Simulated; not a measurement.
## H2: geometry relaxation

The run: geometry relaxation of H2. Method and program: RKS PBE0-D4/def2-TZVP.

Figures and captions count atoms from 1; the log counts them from 0 in places.

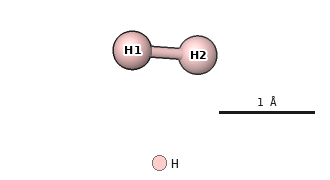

Fig. 1: The starting structure (ball-and-stick view, seen at a tilt; atoms are numbered from 1 in the order of the input). Bond lengths as drawn: H–H 0.76 Å.

### Input file
```yaml
crystal:
  periodic: [false, false, false]
  atoms:
    - {symbol: H, position_ang: [1.340390, -1.428027, 0.541446]}
    - {symbol: H, position_ang: [1.326769, -0.686491, 0.715773]}
basis:
  gaussian: {orbitals: def2-TZVP}
hamiltonian: {xc: pbe0, dispersion: d4}
relax: {f_tol: 0.005, max_steps: 200}
```

Machine: 4 threads of Intel Xeon @ 2.90GHz, 54 GiB of memory available, shared host.

Command:
```bash
dft run in.yaml --threads 4 --pin off --events-out ev --progress --plain --max-ram 9574MiB
```

### Output
```
Functional definition: PBE0
  name "PBE0"
  cite "Adamo & Barone, J. Chem. Phys. 110, 6158 (1999) doi:10.1063/1.478522"
  cite "Perdew, Burke & Ernzerhof, Phys. Rev. Lett. 77, 3865 (1996) doi:10.1103/PhysRevLett.77.3865"
  parent pbe
  parameter a = 0.25
  parameter kappa = 0.804
  parameter beta = 0.06672455060314922
  exchange = (1 - a)*pbe_x(kappa = kappa, mu = beta*pi^2/3) + a*exact_x
  correlation = pbe_c(beta = beta)
88 factors; their error is unknown
mean field evaluation 1: about -31.7044 eV, gradient 4.9e0 eV
mean field evaluation 2: about -31.7843 eV, gradient 7.0e-1 eV
mean field evaluation 4: about -31.7843 eV, gradient 5.6e-2 eV
mean field evaluation 8: about -31.7843 eV, gradient 1.6e-5 eV
mean field -31.78430825 eV, -1.1680517838 hartree, gradient 1.6e-5 eV, S^2 0.000000; 0 other end points of the search recorded, 0 dependent functions left out
the calculation of the forces begins
reference -31.78432421 eV, -1.1680523706 hartree; 1, 1 occupied and 11, 11 virtual orbitals, 88 factors
relax step   1: F+E_penalty+E_count = -31.78592200 eV  Δ(F+E_penalty+E_count) = +0.000e0 eV  max|allowed force component| = 5.271e-1 eV/Å  Δτ_max = 0.0000 Å  (15 SCF iters, accepted)
these checks for a lower state are left out or cut short: starts, cluster_reference, orbital_swaps, neighbouring_geometries, increment
88 factors; their error is unknown
mean field evaluation 16: about -31.7887 eV, gradient 8.2e-6 eV
mean field -31.78865250 eV, -1.1682114321 hartree, gradient 8.2e-6 eV, S^2 0.000000; 0 other end points of the search recorded, 0 dependent functions left out
the calculation of the forces begins
reference -31.78866836 eV, -1.1682120150 hartree; 1, 1 occupied and 11, 11 virtual orbitals, 88 factors
relax step   2: F+E_penalty+E_count = -31.79025899 eV  Δ(F+E_penalty+E_count) = -4.337e-3 eV  max|allowed force component| = 4.571e-3 eV/Å  Δτ_max = 0.0079 Å  (18 SCF iters, accepted)
88 factors; their error is unknown
mean field -31.78865250 eV, -1.1682114321 hartree, gradient 8.2e-6 eV, S^2 0.000000; 1 other end points of the search recorded, 0 dependent functions left out
the calculation of the forces begins
reference -31.78866836 eV, -1.1682120150 hartree; 1, 1 occupied and 11, 11 virtual orbitals, 88 factors
Total energy: -31.79027485 eV, -1.1682710527 hartree
Atom 0 at     1.340248    -1.420296     0.543264 Å, force     0.000084    -0.004571    -0.001075 eV/Å
Atom 1 at     1.326911    -0.694222     0.713955 Å, force    -0.000084     0.004571     0.001075 eV/Å
Dipole moment:    -0.000000     0.000000     0.000000 e Å
```

### Trajectory as extended XYZ (Å, eV, eV/Å), 2 frames, from step=1 to step=2
```
2
Properties=species:S:1:pos:R:3:forces:R:3 step=1 energy=-31.78592
H     1.3404   -1.4280    0.5414   -0.0097   0.5271   0.1239
H     1.3268   -0.6865    0.7158    0.0097  -0.5271  -0.1239
2
Properties=species:S:1:pos:R:3:forces:R:3 step=2 energy=-31.79026
H     1.3402   -1.4203    0.5433    0.0001  -0.0046  -0.0011
H     1.3269   -0.6942    0.7140   -0.0001   0.0046   0.0011
```

### Key numbers

```tsv
quantity	value
outcome	converged
total energy	−31.7903 eV
mean-field energy	−31.7887 eV
dispersion energy	−0.0016 eV
SCF solution under orbital rotations	stable
largest force (length of the vector) at the end	0.005 eV/Å
dipole moment	0.00 D
peak memory	0.43 GiB
```

Time and hardware: the PBE0-D4/def2-TZVP relaxation behind this (2 atoms in its input) took 0.15 s (wall time) on 4 threads of Intel Xeon Platinum 8375C. The machine was shared, so the time is rough. The program was a development build.
